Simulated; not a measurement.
# Ga_Al in AlN (P6_3mc), charge −1, part 2 of 2

One charge state (−1) of a substitutional impurity in AlN (P6_3mc), run in a cell of 72 host atoms with 1 Al taken out and 1 Ga put in.

Plane-wave PAW DFT, r2SCAN and HSE06; relaxation and single points of a defect supercell at fixed charge in a uniform background.

So far: Starting point; Relaxation, r2SCAN.

### 2. Relaxation, r2SCAN (continued)

Level of this step: plane-wave PAW DFT, r2SCAN; relaxation of all atoms of a supercell at fixed charge in a uniform background; PAW set soft_1.

Step by step:

| step | energy less that of the first step (eV) | largest force component (eV/Å) |
| --- | --- | --- |
| 1 | 0.0000 | 2.4213 |
| 2 | -1.5561 | 1.3193 |
| 3 | -2.3648 | 0.4662 |
| 4 | -2.4437 | 0.2063 |
| 5 | -2.4592 | 0.0547 |
| 6 | -2.4606 | 0.0084 |

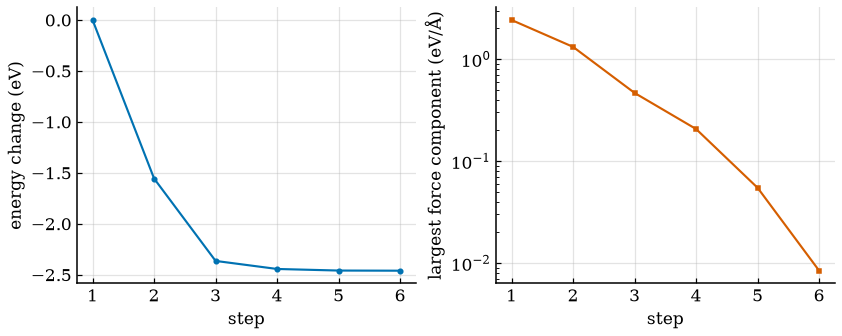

Energy and largest force along the relaxation.

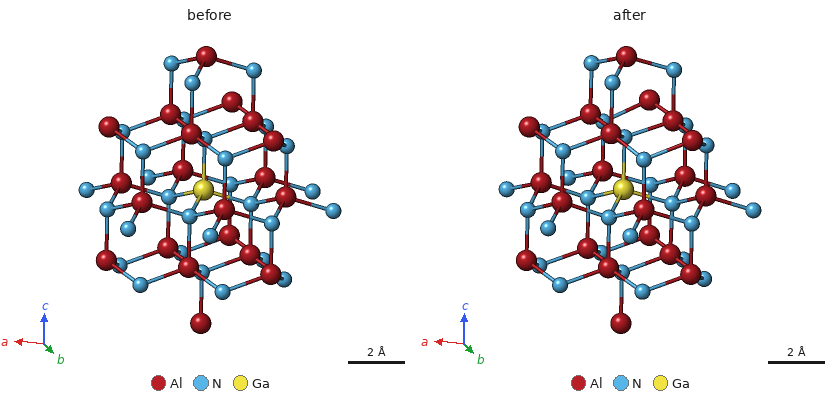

Before and after: the atoms that start within 5 Å of the centre. Al29, which moves most, is ringed if it is among them.

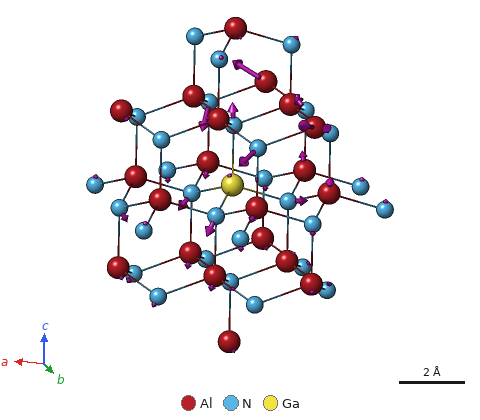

Displacements in the relaxation from the typed sites near the centre, exaggerated, the mean shift taken out; the longest in the cell stands for 0.15 Å.

The atoms that moved most (Å, from the sites as typed, ahead of the random displacement, the mean shift of all atoms taken out):

| atom | dx | dy | dz | length |
| --- | --- | --- | --- | --- |
| Al29 | -0.123 | -0.070 | 0.037 | 0.147 |
| Al21 | 0.001 | 0.140 | 0.037 | 0.145 |
| Al5 | 0.121 | -0.071 | 0.036 | 0.145 |
| N32 | -0.001 | 0.073 | -0.069 | 0.100 |
| N48 | 0.065 | -0.037 | -0.066 | 0.100 |
| N24 | -0.060 | -0.038 | -0.070 | 0.100 |
| N43 | 0.013 | 0.037 | -0.047 | 0.061 |
| N35 | 0.035 | -0.003 | -0.048 | 0.060 |

The largest force component ends at 0.0084 eV/Å, within the tolerance of 0.02 eV/Å. The energy fell by 2.46 eV, counted from the randomly displaced start.

Neighbours of Ga34 at the end:

| atom | distance (Å) |
| --- | --- |
| N35 | 1.936 |
| N11 | 1.939 |
| N43 | 1.939 |
| N40 | 1.947 |
| Al45 | 3.061 |
| Al37 | 3.061 |
| Al9 | 3.077 |
| Al13 | 3.077 |
| Al41 | 3.097 |
| Al33 | 3.098 |
| Al26 | 3.100 |
| N36 | 3.101 |
| Al42 | 3.101 |
| Al66 | 3.107 |
| Al58 | 3.107 |
| Al10 | 3.115 |

### 3. Relaxation, HSE06

A change of functional changes the forces, most of all where a carrier localises, so the structure is relaxed again under HSE06.

Contents of qm1_M1.hrelax/input.yaml:

```yaml
crystal:
  checkpoint: "../qm1_M1.relax.run"
  host: checkpoint
total_charge: -1
basis:
  ecutwfc: 420
  xc_grid: 2
hamiltonian:
  xc: hse06
  pseudopotentials: { kind: paw, paw: { folder: soft_1 } }
kpoints:
  mp_grid: { grid: [1, 1, 1], shift: [0.25, 0.25, 0.25] }
magnetization:
  spin_polarized: true
  initial_magnetization: 1
  spin_locking: { lock_magnetization: hard }
scf:
  occupations: { method: fixed }
  max_iter: 60
output:
  forces: true
  charged_corrections:
    epsilon: [4.49, 4.49, 4.72]
    static_epsilon: [8.15, 8.15, 9.65]
    defect_position: [0.444444, 0.555556, 0.499602]
relax:
  f_tol: 0.03
  max_steps: 40
  escape_saddle: false
checkpoint:
  write: "../qm1_M1.hrelax.run"
  compress: false
  write_wavefunctions: true
  write_every: 100000
```

Launch:

```bash
$ dft run input.yaml --threads 8 --pin off --max-ram 18841MiB --backend cpu --events-out ev --progress --plain --runs-dir out
```

Numbers of over 12 decimals in the logs are rounded to 6 here.

What it wrote:

```text
[...]
Warning: kpoints.mp_grid.shift: disabling space-group detection — at a shift other than 0 and half a step a hybrid functional's run that is held to the crystal's symmetry can end above its lowest state, and by default nothing tells of it, so the full k-mesh [...]
crystal.checkpoint: the structure is that of <dir>, a `relax` run, at its step 6: its result, under r2scan at a charge of -1 e; 72 atoms read, 0 with a starting moment; this deck's functional is hse06; no density is read with it (checkpoint.read); [...]
exact exchange: scf.exx.singularity resolves to wigner_seitz, which cuts the screened interaction at the faces of the exchange supercell's Wigner-Seitz cell, so that each pair interacts once, at the shortest of its separations (the periodic images that this [...]
[...]
davidson cushion auto → on  (no smearing: the cushion is to keep the highest requested band from converging to the state above it; pin scf.eigensolver.cushion to override)
Crystal: 72 atoms, lattice volume = 748.907 Å³
Basis set: ecut = 420 eV, 14685 PW (Γ), exchange–correlation on 128×128×144 points (8 copies of the dense FFT grid, shifted against one another)
Bands: 222, of which v1, the nominal top of the filled ones, is band 150 counted from 1 (149 counted from 0)
Symmetry: 1 space group operations
k-points: 1
[...]
Starting moments: Σ|m| = 1 μB on 72 of 72 sites
[...]
SCF iter  13: F=-36505.087990 eV  HF=-36505.087990 eV  |F-HF|=4.66e-10  |Δ(HF+E_count)|=   1.13e-7  Δρ=1.30e-6 (↑1.19e-6 ↓1.30e-6)  dr2=2.37e-8  dr2_m=6.58e-9  M=1.000 μB ∫|m|=1.053 μB  ethr=6.36e-11  ⟨swp⟩=4.0  Hψ=1386  notcnv=0
SCF 1 converged in 13 iterations: F = -36505.087990 eV  dr2 = 2.37e-8
[...]
Starting moments: Σ|m| = 1 μB on 72 of 72 sites; this step starts from the density that it was given
[...]
Exchange kernel: α = 0.2500, screened, ω = 0.2079 Å⁻¹, Wigner–Seitz truncation, v(0) = 858.6100 eV·Å³, q-mesh 1×1×1, nearest image of the exchange supercell L = 9.32 Å, pair-density grid 45×45×48, without the augmentation charges, whose exchange is taken in [...]
Frozen-core exchange: fock
[...]
SCF iter   6: F=-36522.139354 eV  HF=-36522.139358 eV  |F-HF|=3.53e-6  |Δ(HF+E_count)|=   3.69e-5  Δρ=2.23e-5 (↑2.23e-5 ↓2.02e-5)  dr2=7.64e-6  dr2_m=2.82e-7  M=1.000 μB ∫|m|=1.068 μB  ethr=3.47e-8  ⟨swp⟩=5.0  Hψ=1134  notcnv=0
SCF 2 stopped early in 6 iterations: F = -36522.139354 eV  dr2 = 7.64e-6
  Residual-converged pass: ⟨swp⟩=3.5  Hψ=1133  notcnv=0  max |occ|·‖R‖ = 5.5e-6 eV (tolerance 6.7e-6 eV)  dr2=7.81e-6  dr2_m=2.86e-7  dr2_onsite=9.69e-7  max |Δocc| = 0.0e0
hybrid outer 1: dexx = +1.135e-1 eV, tail = 7.55e-5 eV
SCF iter   1: F=—  HF=-36522.138621 eV  |F-HF|=—  |Δ(HF+E_count)|=         —  Δρ=1.61e-5 (↑1.41e-5 ↓1.61e-5)  dr2=6.22e-6  dr2_m=7.89e-8  M=1.000 μB ∫|m|=1.068 μB  β_m=0.30  ethr=1.26e-7  ⟨swp⟩=4.0  Hψ=1118  notcnv=0
[...]
SCF iter   4: F=-36522.138622 eV  HF=-36522.138622 eV  |F-HF|=3.17e-8  |Δ(HF+E_count)|=   2.29e-7  Δρ=2.96e-6 (↑2.96e-6 ↓2.25e-6)  dr2=9.29e-8  dr2_m=9.21e-9  M=1.000 μB ∫|m|=1.068 μB  ethr=2.16e-10  ⟨swp⟩=4.5  Hψ=1001  notcnv=0  defer=3
SCF 3 converged in 4 iterations: F = -36522.138622 eV  dr2 = 9.29e-8
[...]
hybrid outer 2: dexx = +1.277e-6 eV, tail = 2.42e-7 eV, Δε = 7.68e-4 eV (about 5.04e-5 eV left of the loop's levels), ΔF = 3.62e-3 eV/Å (tail 5.83e-4)
this state was not tested for a lower state beside it, because the functional holds exact exchange (a hybrid, or Hartree-Fock), whose exchange loop this test does not read (fock_operator); [...]
relax step   1: F+E_penalty+E_count = -36522.13862156 eV  Δ(F+E_penalty+E_count) = +0.000e0 eV  max|allowed force component| = 2.509e-2 eV/Å  Δτ_max = 0.0000 Å  (23 SCF iters, accepted)
hybrid SCF converged: 2 outer / 10 inner (+13 warm-up), last move |dexx| = 1.28e-6 eV, tail = 2.42e-7 eV
Magnetization: 1.0000 μB (150.0000 up, 149.0000 down)
Absolute magnetization: 1.0715 μB (∫|ρ↑−ρ↓|, with the PAW one-centre terms)
[...]
Per-site moments (μB) at R_I (Å): [(6.363972004914744e-5, 0.777091), (5.5163981395696615e-5, 0.778674), (-0.000357492, 0.778674), [... 69 left out ...]
Free energy (F): -36522.138622 eV
[...]
Internal energy: -36522.138622 eV  (E = F + TS)
E sigma→0 (E₀):  -36522.138622 eV
Fermi energy:    11.334040 (↑ 11.334040, ↓ 6.119738) eV
[...]
--- Forces (eV/Å), atoms counted from 1 ---
  atom   1  Al     0.00135730    -0.00034582    -0.00713494
  atom   2  Al    -0.01158063    -0.00691780    -0.00229622
  [... 6 atoms left out ...]
  atom   9  Al    -0.01370560    -0.00498840    -0.00828230
  [... 1 atom left out ...]
  atom  11  N      0.01094954     0.00999326     0.00257662
  [... 1 atom left out ...]
  atom  13  Al    -0.00440652     0.00359072    -0.00404417
  [... 19 atoms left out ...]
  atom  33  Al     0.00924565    -0.00661384    -0.00682450
  atom  34  Ga    -0.00580623    -0.00045571     0.00162425
  atom  35  N     -0.00696590    -0.00122779     0.01222599
  [... 1 atom left out ...]
  atom  37  Al    -0.00039923     0.00514225     0.00394651
  [... 2 atoms left out ...]
  atom  40  N      0.00449131    -0.00266800    -0.01114204
  [... 2 atoms left out ...]
  atom  43  N     -0.00311299    -0.00555227     0.00963810
  [... 1 atom left out ...]
  atom  45  Al    -0.00028089    -0.00267860     0.00609048
  [... 27 atoms left out ...]
  max |Σ_I F_I| component: 2.22e-4 eV/Å
[...]
--- Band table (eV) ---
[...]
guard bands above this table: 21 of the run's 222 bands. The solve was not asked for them (output.publish_guard_bands: true or output.eigenvalues: true publishes all)
--- Relaxed structure (1 steps of the walk, 1 accepted, 0 SCFs on fresh bases) ---
  F+E_penalty+E_count = -36522.13862156 eV   max|allowed force component| = 2.509e-2 eV/Å
  atoms:
    - { symbol: Al, position: [0.221229, 0.111319, 0.248577] }
    - { symbol: Al, position: [0.110730, 0.220422, 0.503249] }
    [... 6 atoms left out ...]
    - { symbol: Al, position: [0.220778, 0.443809, 0.250468] }
    [... 1 atom left out ...]
    - { symbol: N, position: [0.215861, 0.441414, 0.440532] }
    [... 1 atom left out ...]
    - { symbol: Al, position: [0.220272, 0.443483, 0.750881] }
    [... 19 atoms left out ...]
    - { symbol: Al, position: [0.555603, 0.444743, 0.247076] }
    - { symbol: Ga, position: [0.444335, 0.555724, 0.500815] }
    - { symbol: N, position: [0.558527, 0.443898, 0.435636] }
    [... 1 atom left out ...]
    - { symbol: Al, position: [0.555952, 0.444764, 0.749776] }
    [... 2 atoms left out ...]
    - { symbol: N, position: [0.444356, 0.555456, 0.696355] }
    [... 2 atoms left out ...]
    - { symbol: N, position: [0.558698, 0.782220, 0.435812] }
    [... 1 atom left out ...]
    - { symbol: Al, position: [0.556085, 0.778120, 0.749793] }
    [... 27 atoms left out ...]
```

Wall time 3.3 min (8 threads of Arm Neoverse V2, shared host); peak memory 3.1 GiB; 24 min of CPU time.

Hardly anything moved in the relaxation; the energy changed by under 0.2 meV an atom.

The largest force component ends at 0.0251 eV/Å, within the tolerance of 0.03 eV/Å.

### 4. Single point on the relaxed structure

Exact exchange opens the gap and lessens the self-interaction that spreads bound carriers; this run is a single point that starts from the saved hybrid relaxation. This run also reports how far each state near the gap is spread, and the spin density at the nuclei.

Contents of qm1_M1.hyb/input.yaml:

```yaml
crystal:
  checkpoint: "../qm1_M1.hrelax.run"
  host: checkpoint
total_charge: -1
basis:
  ecutwfc: 420
  xc_grid: 2
hamiltonian:
  xc: hse06
  pseudopotentials: { kind: paw, paw: { folder: soft_1 } }
kpoints:
  mp_grid: { grid: [1, 1, 1], shift: [0.25, 0.25, 0.25] }
magnetization:
  spin_polarized: true
  initial_magnetization: 1
  spin_locking: { lock_magnetization: hard }
scf:
  occupations: { method: fixed }
  max_iter: 60
output:
  forces: true
  charged_corrections:
    epsilon: [4.49, 4.49, 4.72]
    static_epsilon: [8.15, 8.15, 9.65]
    defect_position: [0.444444, 0.555556, 0.499602]
  eigenvalues: true
  eigenstates: { localisation: true }
  populations: true
  efg: {}
  write_density: true
  write_potential: true
  volumetric_format: npy
checkpoint:
  read: "../qm1_M1.hrelax.run"
  write: "../qm1_M1.hyb.run"
  compress: false
  write_wavefunctions: false
  write_every: 100000
```

What it wrote:

```text
[...]
Crystal: 72 atoms, lattice volume = 748.907 Å³
Basis set: ecut = 420 eV, 14685 PW (Γ), exchange–correlation on 128×128×144 points (8 copies of the dense FFT grid, shifted against one another)
Bands: 222, of which v1, the nominal top of the filled ones, is band 150 counted from 1 (149 counted from 0)
Symmetry: 1 space group operations
k-points: 1
[...]
Stability of the state it starts from, as read at its close in the collinear treatment: not read, because the functional holds exact exchange (a hybrid, or Hartree-Fock), whose exchange loop this test does not read (fock_operator); its run was given moments
[...]
Frozen-core exchange: fock
[...]
atom  45  Al V_zz =    +0.830397   η = 0.9479   by run symmetry: not_imposed
[...]
F Makov-Payne    = n/a  (the rows are of the electrons' constant alone; dft place-levels tells what screens the charge)
[...]
--- Band table (eV) ---
[...]
--- Löwdin populations: 72 sites ---
  site symbol       q [e]    m [muB]
     0     Al      1.8924     0.0006
     1     Al      1.9001     0.0023
  [... 6 atoms left out ...]
     8     Al      1.8906     0.0014
  [... 1 atom left out ...]
    10      N      5.9967     0.0007
  [... 1 atom left out ...]
    12     Al      1.8986     0.0014
  [... 19 atoms left out ...]
    32     Al      1.8915     0.0014
    33     Ga     12.1739     0.0009
    34      N      6.0043     0.0072
  [... 1 atom left out ...]
    36     Al      1.8934     0.0124
  [... 2 atoms left out ...]
    39      N      6.0052     0.0027
  [... 2 atoms left out ...]
    42      N      6.0032     0.0059
  [... 1 atom left out ...]
    44     Al      1.8938     0.0127
  [... 27 atoms left out ...]
  spilling = 0.008271 (of n_electrons = 299.000000)
[key lines of the parts left out:]
Magnetization: 1.0000 μB (150.0000 up, 149.0000 down)
Free energy (F): -36522.138622 eV
Fermi energy:    11.334006 (↑ 11.334006, ↓ 6.119786) eV
```

Elapsed: 2.3 min, on 8 threads; peak memory 3 GiB; 17 min of CPU time.

In the SCF lines HF is the Harris–Foulkes energy and dr2 the Hartree energy of the density residual, in eV; the loop may stop once dr2 is under the threshold and the program's other checks hold. Hψ counts applications of the Hamiltonian.

Under HSE06 at one point at (¼, ¼, ¼) the largest force component on this structure is 0.03 eV/Å.

From eigenstates.tsv, first k-point; energies on the run's zero. The participation number counts the atoms that a state is spread over, of 72; bands count from 0.

| spin | band | energy (eV) | occupation | participation | largest share on | share |
| --- | --- | --- | --- | --- | --- | --- |
| down | 143 | 5.766 | 1.00 | 34.9 | N32 | 0.07 |
| down | 144 | 5.822 | 1.00 | 32.5 | N48 | 0.07 |
| down | 145 | 5.949 | 1.00 | 39.9 | N56 | 0.04 |
| down | 146 | 5.979 | 1.00 | 38.2 | N16 | 0.06 |
| down | 147 | 6.029 | 1.00 | 26.2 | N8 | 0.10 |
| down | 148 | 6.120 | 1.00 | 43.3 | N8 | 0.04 |
| down | 149 | 12.930 | 0.00 | 64.7 | Ga34 | 0.03 |
| down | 150 | 12.955 | 0.00 | 67.3 | Al62 | 0.02 |
| down | 151 | 13.124 | 0.00 | 64.6 | Ga34 | 0.03 |
| down | 152 | 13.241 | 0.00 | 67.9 | Al65 | 0.02 |
| down | 153 | 13.294 | 0.00 | 66.0 | Ga34 | 0.03 |
| up | 144 | 5.806 | 1.00 | 33.3 | N48 | 0.06 |
| up | 145 | 5.933 | 1.00 | 39.7 | N56 | 0.05 |
| up | 146 | 5.966 | 1.00 | 38.9 | N16 | 0.05 |
| up | 147 | 6.012 | 1.00 | 27.4 | N8 | 0.10 |
| up | 148 | 6.105 | 1.00 | 43.3 | N8 | 0.04 |
| up | 149 | 11.334 | 1.00 | 11.6 | Al29 | 0.15 |
| up | 150 | 12.920 | 0.00 | 65.9 | Ga34 | 0.03 |
| up | 151 | 12.983 | 0.00 | 64.1 | Al25 | 0.03 |
| up | 152 | 13.151 | 0.00 | 64.7 | Ga34 | 0.03 |
| up | 153 | 13.256 | 0.00 | 66.0 | Al57 | 0.03 |
| up | 154 | 13.289 | 0.00 | 66.3 | Al9 | 0.03 |

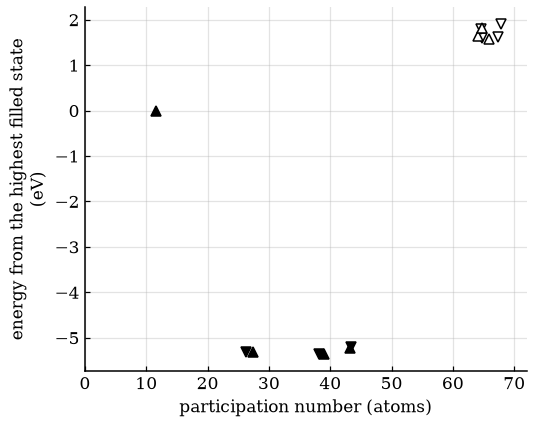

States next to the filling edge at the first k-point: energy against spread. Filled marks are occupied, open marks empty; triangles up and down are the spins.

Under HSE06 at one point at (¼, ¼, ¼), the highest filled state is spin up, spread over 12 of 72 atoms, and the lowest empty one, 1.59 eV above it, is spin up, spread over 66 of 72 atoms.

Valence electrons by atom (Löwdin), nearest atoms first, with the excess over far atoms of the same element, which can also hold differences between inequivalent host sites (the log counts sites from 0):

| atom | distance from the centre (Å) | electrons | excess |
| --- | --- | --- | --- |
| Ga34 | 0.01 | 12.174 | - |
| N35 | 1.93 | 6.004 | -0.048 |
| N11 | 1.94 | 5.997 | -0.056 |
| N43 | 1.94 | 6.003 | -0.049 |
| N40 | 1.96 | 6.005 | -0.047 |
| Al9 | 3.07 | 1.891 | -0.022 |
| Al37 | 3.07 | 1.893 | -0.019 |
| Al45 | 3.07 | 1.894 | -0.019 |

The largest moments in the atoms' spheres: N48 0.04, N24 0.04, N32 0.04, N31 0.02, N7 0.02, N23 0.02 μB.

Contact couplings A = (2/3) μ0 ge μB gN μN ρs / (2S h), for each element's most abundant magnetic isotope:

| atom | isotope | distance from the centre (Å) | contact spin density (e/Å³) | A (MHz) |
| --- | --- | --- | --- | --- |
| Al29 | 27Al | 5.35 | 0.288 | 49.7 |
| Al21 | 27Al | 4.45 | 0.281 | 48.6 |
| Al6 | 27Al | 5.87 | 0.213 | 36.9 |
| N48 | 14N | 3.55 | 0.760 | 36.4 |
| Al5 | 27Al | 4.45 | 0.210 | 36.3 |
| Al14 | 27Al | 5.87 | 0.189 | 32.7 |
| Al54 | 27Al | 7.32 | 0.186 | 32.2 |
| N32 | 14N | 3.55 | 0.637 | 30.5 |
| N24 | 14N | 5.61 | 0.627 | 30.0 |
| N7 | 14N | 5.70 | 0.472 | 22.6 |

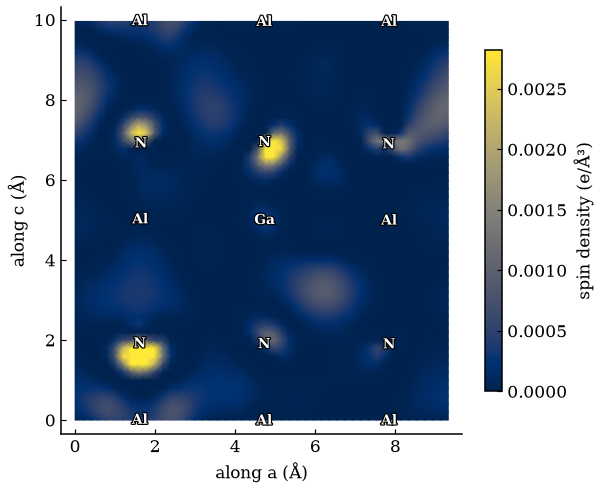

Spin density in the ac plane at fractional y = 0.556, through the centre, with atoms of Al and N and Ga within 0.45 Å of it.

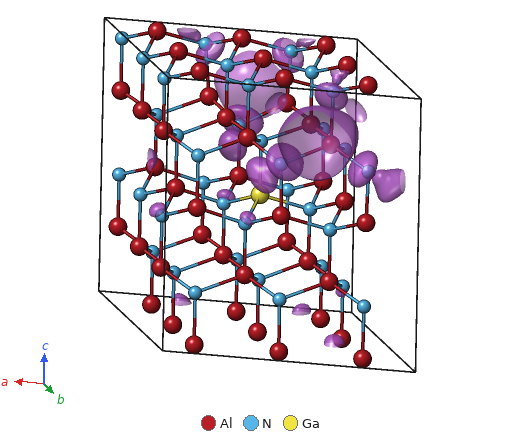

Surface of spin density = 0.01 e/Å³, which holds about 70 % of the integral of its size.

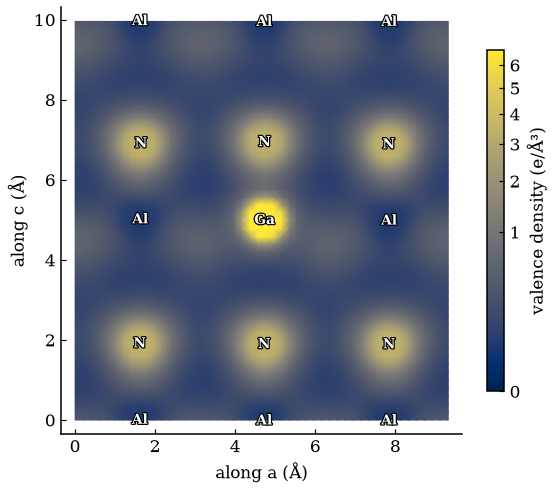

Valence density in the ac plane at fractional y = 0.556, through the centre, with atoms of Al and N and Ga within 0.45 Å of it. It is the smooth field of the valence electrons, not physical close to the nuclei. The colour scale is stretched toward low values.

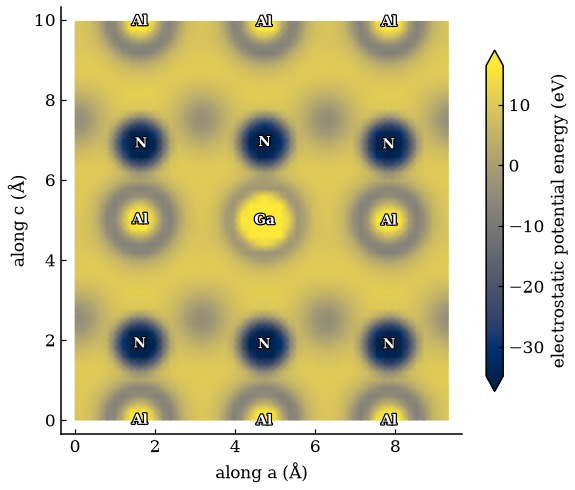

Electrostatic potential energy in the ac plane at fractional y = 0.556, through the centre, with atoms of Al and N and Ga within 0.45 Å of it. With pseudopotentials it is smooth inside the atoms' cores, unlike the true potential.

### 5. What came out

```json
{"charge": "−1", "total moment": "1.00 μB, locked in the input", "energy gained in the first finished relaxation of this state as set up": "2.46 eV, from the randomly displaced start", "largest displacement from the ideal sites (r2SCAN)": "0.15 Å", "neighbours of Ga34 (r2SCAN)": "N 1.94, N 1.94, N 1.94, N 1.95, Al 3.06, Al 3.06, Al 3.08, Al 3.08, Al 3.10, Al 3.10, Al 3.10, N 3.10, Al 3.10, Al 3.11 Å", "move of Ga34 off its site": "0.01 Å", "highest filled state at the first k-point": "spin up, spread over 12 of 72 atoms", "lowest empty state at the first k-point": "1.59 eV above it, spin up, spread over 66 of 72 atoms", "largest moment in an atom's sphere": "0.04 μB on N48, 3.6 Å from the centre; 2 others come within a tenth of that"}
```

**Reading.** At charge −1 the cell relaxes by 2.46 eV from its start (a figure that depends in part on that start) in its first finished relaxation; after the last one (r2SCAN) atoms stand up to 0.15 Å from the ideal sites; at the first k-point the highest filled state is spread over 12 of 72 atoms and the lowest empty one lies 1.59 eV above it. The energy fell by 2.461 eV from the randomly displaced start; against the sites as typed, Al29 ends farthest off, by 0.15 Å, once the mean shift is taken out. The forces under HSE06 were under the tolerance (0.03 eV/Å) from the start, so no atom moved. Under HSE06 the spin or a carrier reads as spread out; as far as it is, those hyperfine couplings shrink as the cell grows and aren't those of a centre alone. Limits: one k-point off the zone centre stands for the whole zone.

[Logs are printed without paths, hosts, clocks, repeated set-up lines and the standing remarks that a program may print on its own settings, such as how far it seeks lower states.]

[Hosts, paths, dates, database ids (printed as entryN), source tags and the programs' standing remarks are cut or masked in the printed files.]

[A defect's name tells the site on which it was built; relaxed atoms can leave that site.]

[For some hosts the program warned that the k-mesh of the response run may be too coarse for force constants and the static dielectric constant; such warnings are not shown here.]
